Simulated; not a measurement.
## Where Cd_Ca puts its levels in the gap of CaC2 (C2/m)

Charge states of Cd_Ca in CaC2 (C2/m), set against the band edges. Model: a cell of 54 host atoms with 1 Ca taken out and 1 Cd put in.

Main program and level: unnamed code; place-levels on PBEsol runs: charge-transition levels and formation energies with image-charge correction and potential alignment at the atomic sites.

## 1. The structure

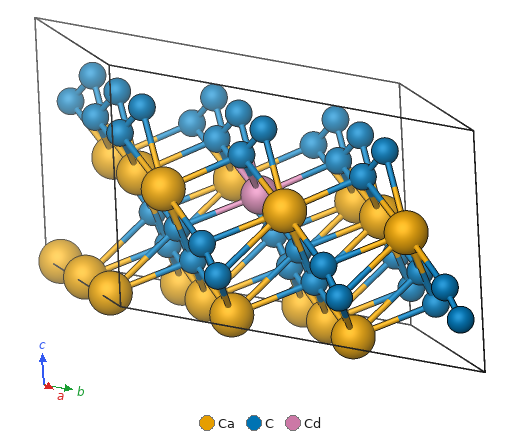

Start, viewed slightly off an axis; calcium orange, carbon blue, cadmium pink. Bonds to atoms that aren't drawn are left out.

The cell holds 54 atoms: 17 Ca, 36 C and 1 Cd. Its edges and angles: a = 12.025 Å, b = 12.025 Å, c = 7.345 Å, α = 104.8°, β = 104.8°, γ = 56.2°. It derives from CaC2 (space group C2/m). Nearest the centre at fractional (0.400, 0.400, 0.247): Cd26 at 0.00 Å, C29 at 2.54 Å, C10 at 2.58 Å, C22 at 2.58 Å, C23 at 2.68 Å, C11 at 2.68 Å, C27 at 2.71 Å, C4 at 2.73 Å.

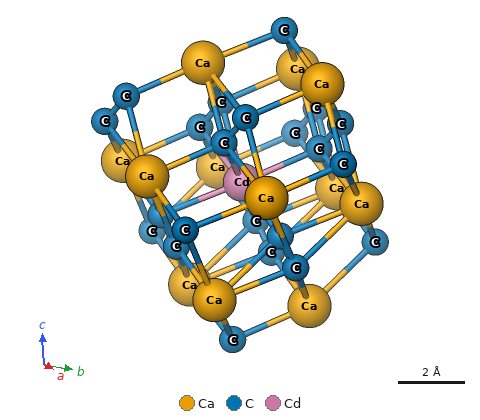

The atoms within 5 Å of the centre.

As a file:

```xyz
54
Lattice="10.6062 -5.6665 0.0046 10.6062 5.6665 0.0046 -2.1349 0.0000 7.0281" Properties=species:S:1:pos:R:3 pbc="T T T"
Ca    4.0432    0.0000    5.2973
Ca    0.8927    0.0000    1.7339
C    -0.6396    0.0000    3.9738
C     5.5755    0.0000    3.0574
C     3.0621    0.0000    0.4159
C     1.8738    0.0000    6.6153
Ca    7.5786    1.8888    5.2988
Ca    4.4281    1.8888    1.7354
C     2.8958    1.8888    3.9754
C     9.1109    1.8888    3.0589
C     6.5975    1.8888    0.4174
C     5.4092    1.8888    6.6168
Ca   11.1140    3.7777    5.3004
Ca    7.9635    3.7777    1.7369
C     6.4312    3.7777    3.9769
C    12.6463    3.7777    3.0604
C    10.1329    3.7777    0.4190
C     8.9446    3.7777    6.6183
Ca    7.5786   -1.8888    5.2988
Ca    4.4281   -1.8888    1.7354
C     2.8958   -1.8888    3.9754
C     9.1109   -1.8888    3.0589
C     6.5975   -1.8888    0.4174
C     5.4092   -1.8888    6.6168
Ca   11.1140    0.0000    5.3004
Cd    7.9635    0.0000    1.7369
C     6.4312    0.0000    3.9769
C    12.6463    0.0000    3.0604
C    10.1329    0.0000    0.4190
C     8.9446    0.0000    6.6183
Ca   14.6494    1.8888    5.3019
Ca   11.4989    1.8888    1.7385
C     9.9666    1.8888    3.9784
C    16.1817    1.8888    3.0619
C    13.6683    1.8888    0.4205
C    12.4800    1.8888    6.6199
Ca   11.1140   -3.7777    5.3004
Ca    7.9635   -3.7777    1.7369
C     6.4312   -3.7777    3.9769
C    12.6463   -3.7777    3.0604
C    10.1329   -3.7777    0.4190
C     8.9446   -3.7777    6.6183
Ca   14.6494   -1.8888    5.3019
Ca   11.4989   -1.8888    1.7385
C     9.9666   -1.8888    3.9784
C    16.1817   -1.8888    3.0619
C    13.6683   -1.8888    0.4205
C    12.4800   -1.8888    6.6199
Ca   18.1848    0.0000    5.3034
Ca   15.0343    0.0000    1.7400
C    13.5020    0.0000    3.9800
C    19.7171    0.0000    3.0635
C    17.2037    0.0000    0.4220
C    16.0154    0.0000    6.6214
```

The host's dielectric constants go in as inputs: principal values (3.70, 4.21, 4.34) for the electrons alone, principal values (8.41, 9.15, 10.14) with the ions, computed on the host (DFPT, PBEsol).

The cell's shortest repeat is 7.3 Å.

## 2. Charge states

Levels follow from differences of total energies between charge states, each relaxed by itself.

The atoms start from small random displacements, which break the site symmetry. Forces are taken at one point at (¼, ¼, ¼). The cell holds 1 electron more than the neutral one, with a uniform background that keeps it neutral on the whole. The electron count is odd, so at least one spin is unpaired; this run locks the moment at 1 μB.

One of the inputs; charge, spin and start change from state to state.

Input file qm1_M1.relax/input.yaml:

```yaml
crystal:
  lattice:
    - [3.53540421, -1.88882789, 0.00153113]
    - [3.53540421, 1.88882789, 0.00153113]
    - [-2.13491246, 0.0, 7.02812806]
  atoms:
    - { symbol: Ca, position: [0.79928755, 0.79928755, 0.75338206] }
    - { symbol: Ca, position: [0.20071245, 0.20071245, 0.24661794] }
    - { symbol: C, position: [0.08025502, 0.08025502, 0.56538377] }
    - { symbol: C, position: [0.91974498, 0.91974498, 0.43461623] }
    - { symbol: C, position: [0.45087502, 0.45087502, 0.05898271] }
    - { symbol: C, position: [0.54912498, 0.54912498, 0.94101729] }
  supercell: [3, 3, 1]
  defects: [{ substitution: { at: 25, symbol: Cd } }]
total_charge: -1
basis:
  ecutwfc: 420
  xc_grid: 2
hamiltonian:
  xc: pbesol
kpoints:
  mp_grid: { grid: [1, 1, 1], shift: [0.25, 0.25, 0.25] }
magnetization:
  spin_polarized: true
  initial_magnetization: 1
  spin_locking: { lock_magnetization: hard }
scf:
  occupations: { method: fixed }
  max_iter: 80
output:
  forces: true
  charged_corrections:
    epsilon: [[4.32, 0.0, -0.05], [0.0, 3.7, 0.0], [-0.05, 0.0, 4.23]]
    static_epsilon: [[8.89, 0.0, 0.78], [0.0, 9.15, 0.0], [0.78, 0.0, 9.66]]
relax:
  f_tol: 0.03
  max_steps: 80
  random_displacement: { seed: 489 }
checkpoint:
  write: "../qm1_M1.relax.run"
  compress: false
  write_wavefunctions: true
  write_every: 100000
```

Run with:

```
dft run input.yaml --threads 4 --pin off --max-ram 6594MiB --backend cpu --events-out ev --progress --plain --runs-dir out
```

Defect states can disperse in a cell of this size, so the energy is taken again at a 2×2×2 shifted mesh, on the relaxed structure.

The run of this state that the levels use, under PBEsol:

Input file qm1_M1.point/input.yaml:

```yaml
crystal:
  checkpoint: "../qm1_M1.relax.run"
  host: checkpoint
total_charge: -1
basis:
  ecutwfc: 420
  xc_grid: 2
hamiltonian:
  xc: pbesol
kpoints:
  mp_grid: { grid: [2, 2, 2], shift: [0.5, 0.5, 0.5] }
magnetization:
  spin_polarized: true
  initial_magnetization: 1
  spin_locking: { lock_magnetization: hard }
scf:
  occupations: { method: fermi_dirac, width: 0.01 }
  max_iter: 80
output:
  forces: true
  eigenvalues: true
  charged_corrections:
    epsilon: [[4.32, 0.0, -0.05], [0.0, 3.7, 0.0], [-0.05, 0.0, 4.23]]
    static_epsilon: [[8.89, 0.0, 0.78], [0.0, 9.15, 0.0], [0.78, 0.0, 9.66]]
    defect_position: [0.400864, 0.400864, 0.24649]
  eigenstates: { localisation: true }
  populations: true
  efg: {}
  band_densities: [{ bands: [v1, v1] }, { bands: [c1, c1] }]
  write_density: true
  write_potential: true
  volumetric_format: npy
checkpoint:
  read: "../qm1_M1.relax.run"
  write: "../qm1_M1.point.run"
  compress: false
  write_wavefunctions: false
  write_every: 100000
```

Relaxations under PBEsol at one point at (¼, ¼, ¼); times on 4 threads of Arm Neoverse V2, shared host:

```
charge  moment (μB)  occupations    outcome  steps  largest displacement against the far atoms (Å)   time
    −1            1        fixed  converged      7                                            0.22   96 s
     0            0        fixed  converged      8                                            0.22   50 s
    +1            1        fixed  converged      7                                            0.27  3 min
```

Single points under PBEsol at a 2×2×2 shifted mesh; times on 4 threads of Arm Neoverse V2, shared host:

```
charge  moment (μB)  occupations    outcome     time
    −1            1  fermi-dirac  converged  1.9 min
     0            0  fermi-dirac  converged     49 s
    +1            1  fermi-dirac  converged  2.1 min
```

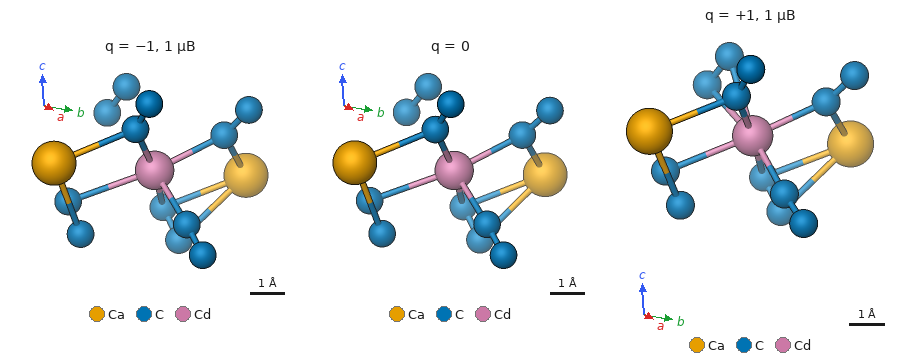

The structures near the centre after relaxation with PBEsol, by charge.

Distances (Å) from Cd26 to the nearest atoms after relaxation with PBEsol:

```
charge  moment (μB)      1.      2.      3.      4.      5.      6.
    −1            1  C 2.31  C 2.34  C 2.37  C 2.74  C 2.77  C 2.87
     0            0  C 2.32  C 2.34  C 2.34  C 2.72  C 2.73  C 2.89
    +1            1  C 2.28  C 2.32  C 2.34  C 2.57  C 2.59  C 2.67
```

## 3. Levels against the band edges, PBEsol

A charged cell interacts with its images and the background, and its potential has another zero than the host's. place-levels removes the first by a point-charge model, screened by the static dielectric constant since the ions have relaxed around the charge, and the second by comparing potentials at atoms far from the defect.

The host is a run of the defect-free crystal in the same cutoffs, grids and k-points, so that basis and sampling errors cancel in part in the differences. The host is run in a cell of 6 atoms on a matching mesh. Its band edges are searched through the zone by a band path, so the gap is smaller than, or equal to, that on the mesh. Chemical potentials are energies per atom of Ca (fcc) and Cd (hcp), run with the same functional and cutoff.

Input file levels.point.yaml:

```yaml
host:
  run: host.point.run
states: [qm1_M1.point.run, q0.point.run, qp1_M1.point.run]
geometry_from:
  qm1_M1.point.run: qm1_M1.relax.run
  q0.point.run: q0.relax.run
  qp1_M1.point.run: qp1_M1.relax.run
  host.point.run: host.relax.run
chemical_potentials:
  Ca:
    energy: -1793.730512
    dataset: <sha256 of the dataset>
  Cd:
    energy: -8184.064805
    dataset: <sha256 of the dataset>
```

Run with:

```
dft place-levels levels.point.yaml -- --threads 4 --pin off --max-ram 6594MiB
```

Numbers of over 12 decimals in the logs are rounded to 6 here.

The program printed:

```text
[... repeated set-up lines and file paths are left out, and long positions are rounded to six places ...]
(+1/0) 0.052 eV above the valence edge, 2.002 eV under the conduction edge
(0/-1) 2.112 eV above the valence edge (+2.745 eV without the band-filling correction), in the conduction band
formation energy of charge +1: +3.460 eV with the Fermi level at the valence edge
formation energy of charge 0: +3.512 eV with the Fermi level at the valence edge
formation energy of charge -1: +5.624 eV with the Fermi level at the valence edge
  edges by pbesol, gap 2.054 eV; the host is sampled to repeats of 22.67 Å
  the defect's cells are sampled to repeats of 22.67 Å, like sampling
  charge +1: -47555.6867 eV with its correction of +0.275 eV, at epsilon [[8.89, 0, 0.78], [0, 9.15, 0], [0.78, 0, 9.66]], aligned at sites: +0.0494 eV, mean over 42 atomic sites at or beyond 3.67 Å from the host's site at [0.4002, 0.4002, 0.2466] by the [...]
  charge 0: +0.000 eV for its dipole among its images, +0.017 omitted
  charge -1: -47543.8846 eV with its correction of +0.064 eV, at epsilon [[8.89, 0, 0.78], [0, 9.15, 0], [0.78, 0, 9.66]], aligned at sites: +0.1623 eV, mean over 42 atomic sites at or beyond 3.67 Å from the host's site at [0.4002, 0.4002, 0.2466] by the [...]
  states[0] (qm1_M1.point.run): levels filled in part (TS 0.004 eV): its energy is of no whole electron's
  of states[2] (qp1_M1.point.run): how wide its charge is, is not read beside other atoms or cores, and a band state would take no correction. [...]
  of states[0] (qm1_M1.point.run): how wide its charge is, is not read beside other atoms or cores, and a band state would take no correction. [...]
```

Elapsed: 0.17 s, on 4 threads of Arm Neoverse V2, shared host.

Levels between the charges placed, in eV above the valence top:

```
        gap (eV)  (+1/0)  (0/−1)
PBEsol      2.05    0.05    2.11
```

Corrections by state:

```
charge  moment (μB)  image terms and alignment (eV)  band filling (eV)                                ε used  over the lowest of its charge, as the program ranks them, band filling apart (eV)
    +1          1.0                           0.275                  -  principal values (8.41, 9.15, 10.14)                                                                              0.000
     0          0.0                           0.000                  -                                     -                                                                              0.000
    −1          1.0                           0.064             -0.634  principal values (8.41, 9.15, 10.14)                                                                              0.000
```

From the program's caveats on the states, each cut to its opening words:

- charge +1 (1 μB), −1 (1 μB): how wide its charge is, is not read beside other atoms or cores, and a band state would take no correction
- charge −1 (1 μB): a band-filling correction moves a carrier to the host's band edge, which changes its energy by -0.634 eV
- charge −1 (1 μB): its alignment with the host at atomic sites is doubtful: the mean over the far sites moves by -0.0819 eV from their farther parts to their nearer, more than [...]
- charge −1 (1 μB): its sublattices stand up to 0.0598 Å off the host's, which by the two runs' forces adds about +0.02 eV to its energy against the host's, and moves the band [...]
- charge −1 (1 μB): its displacements don't fall off away from the defect: farther atoms stand 0.049 Å off the host's places
- charge −1 (1 μB): its moments are held at its close (magnetization.spin_locking), by a field of 0.042 eV a Bohr magneton, and its energy and levels are of the state that this [...]

Formation energies (eV), elemental references (Δμ(Ca) = 0.00 eV, Δμ(Cd) = 0.00 eV):

```
charge  Fermi level at the valence top  at the conduction bottom
    +1                            3.46                      5.51
     0                            3.51                      3.51
    −1                            5.62                      3.57
```

The charge transition levels (eV, zero at the valence-band top of the host):

```
       conduction bottom  valence top
Cd_Ca               2.05         0.00
```

```
        level  energy (eV)
Cd_Ca  (+1/0)         0.05
Cd_Ca  (0/−1)         2.11
```

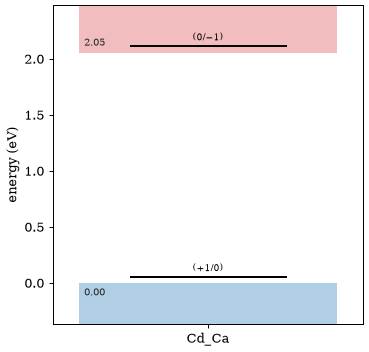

Charge transition levels. Shaded: valence and conduction bands.

## 4. Effect of the sampling

The relaxations' own energies give the levels at their sampling, for comparison.

Input file levels.relax_mesh.yaml:

```yaml
host:
  run: host.relax.run
states: [qm1_M1.relax.run, q0.relax.run, qp1_M1.relax.run]
chemical_potentials:
  Ca:
    energy: -1793.730512
    dataset: <sha256 of the dataset>
  Cd:
    energy: -8184.064805
    dataset: <sha256 of the dataset>
```

Run with:

```
dft place-levels levels.relax_mesh.yaml -- --threads 4 --pin off --max-ram 6594MiB
```

The program printed:

```text
(+1/0) 0.041 eV above the valence edge, 2.012 eV under the conduction edge
[...]
formation energy of charge +1: +3.474 eV with the Fermi level at the valence edge
formation energy of charge 0: +3.515 eV with the Fermi level at the valence edge
formation energy of charge -1: +5.643 eV with the Fermi level at the valence edge
  edges by pbesol, gap 2.053 eV; the host is sampled to repeats of 11.33 Å
[... the lines on each state left out ...]
```

Run time: 0.09 s. Hardware: 4 threads.

Levels between neighbouring charges, in eV above the valence top:

```
                        gap (eV)  (+1/0)  (0/−1)
one point at (¼, ¼, ¼)      2.05    0.04    2.13
  a 2×2×2 shifted mesh      2.05    0.05    2.11
```

Going from one point at (¼, ¼, ¼) to a 2×2×2 shifted mesh moves the levels that carry no band-filling term by up to 0.01 eV and formation energies against the elements by up to 0.02 eV; band-filling terms, which differ between samplings, are in these energies.

## 5. Summary of results

```yaml
gap_of_the_host: 2.05 eV (PBEsol)
level_plus_1_over_0: 0.05 eV above the valence top
level_0_minus_1: 2.11 eV above the valence top, past the conduction bottom (2.75 eV above the valence top without the band-filling term)
lowest_of_the_charges_placed_just_above_the_valence_top_0p02_ev: +1
lowest_of_the_charges_placed_just_below_the_conduction_bottom_0p02_ev: 0
lowest_formation_energy_at_mid_gap_of_the_charges_run_elemental_references: 3.51 eV
```

**Reading.** Of the charges placed (−1, 0 and +1), the lowest changes at 0.05 eV (+1/0) above the valence top, in a gap of 2.05 eV. (+1/0) lies nearer to a band edge than the share of the finite-size correction in it (0.28 eV), and that correction holds for a localised charge alone. (+1/0) lies 0.05 eV from a band edge, less than the doubt on such levels. Charges above +1 were not placed, so these runs say nothing of levels that involve them. States placed: +1 at 1 μB; 0 at 0 μB; −1 at 1 μB. Other spin states or structures, where not listed, weren't placed. The program finds carriers beyond a band edge of the host and adds a band-filling term at charge −1 (-0.63 eV); steps to such a charge show no bound level, and a defect level inside a band would be read the same way. Cd is taken at its element; compounds, which aren't counted here, bound the chemical potentials and would shift these formation energies. Going from one point at (¼, ¼, ¼) to a 2×2×2 shifted mesh moves the levels that carry no band-filling term by up to 0.01 eV and formation energies against the elements by up to 0.02 eV; band-filling terms, which differ between samplings, are in these energies. The program doubts the alignment of potentials for at least one state, a sign that the cell is small. Keep in mind: the images are only 7.3 Å apart; PBEsol makes the gap too small and tends to spread out bound carriers; spin–orbit coupling, which can matter with heavy atoms, is left out.

[Logs are printed without paths, hosts, clocks, repeated set-up lines and the standing remarks that a program may print on its own settings, such as how far it seeks lower states.]

[Hosts, paths, dates, database ids (printed as entryN), source tags and the programs' standing remarks are cut or masked in the printed files.]

[Where a table of states has a column of steps, it counts the stored structures, which are thinned; the runs took as many ionic steps or more.]

[A defect's name tells the site on which it was built; relaxed atoms can leave that site.]

[For some hosts the program warned that the k-mesh of the response run may be too coarse for force constants and the static dielectric constant; such warnings are not shown here.]
